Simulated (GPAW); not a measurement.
# MgO: how losses change with momentum transfer

Periclase (MgO) in the cubic space group Fm3̄m; a = 4.217 Å. GPAW computed the loss function with PBE in the random-phase approximation, with local fields, on 14 × 14 × 14 k-points and with Lorentzian lines of 0.30 eV full width. Each curve belongs to one momentum that the fast electron hands over, and is widened by a Gaussian of 0.8 eV, much as a spectrometer would do.

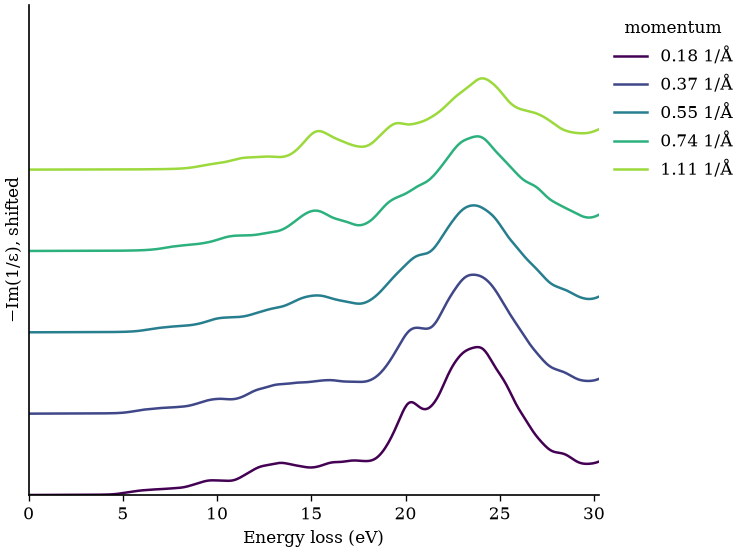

| momentum (1/Å) | highest point (eV) | its height |
| --- | --- | --- |
| 0.18 | 23.8 | 1.85 |
| 0.37 | 23.6 | 1.74 |
| 0.55 | 23.6 | 1.59 |
| 0.74 | 23.8 | 1.44 |
| 1.11 | 24.1 | 1.14 |

The highest point hardly moves, staying within 0.5 eV, while its height goes from 1.85 to 1.14. The momentum points along a body diagonal of the cube.

Small ripples in the curves can come from the mesh. PBE's too small a gap and the missing excitons shift and reshape the losses near the onset.

Wall times in the study that this comes from, which may hold more runs than are used here (GPAW, PBE, MgO, 2 atoms, cutoff 500 eV), all on 1 thread of Intel Xeon Platinum 8559C (Emerald Rapids), shared host:

| run | k-mesh | local-field cutoff | wall time |
| --- | --- | --- | --- |
| SCF | 9×9×9 | – | 3.9 s |
| states at fixed density | 14×14×14 | – | 11 s |
| loss spectrum | 14×14×14 | 50 eV | 20 s |

Each time is that of one step. Some steps read the files of earlier runs, which need not all be listed here.
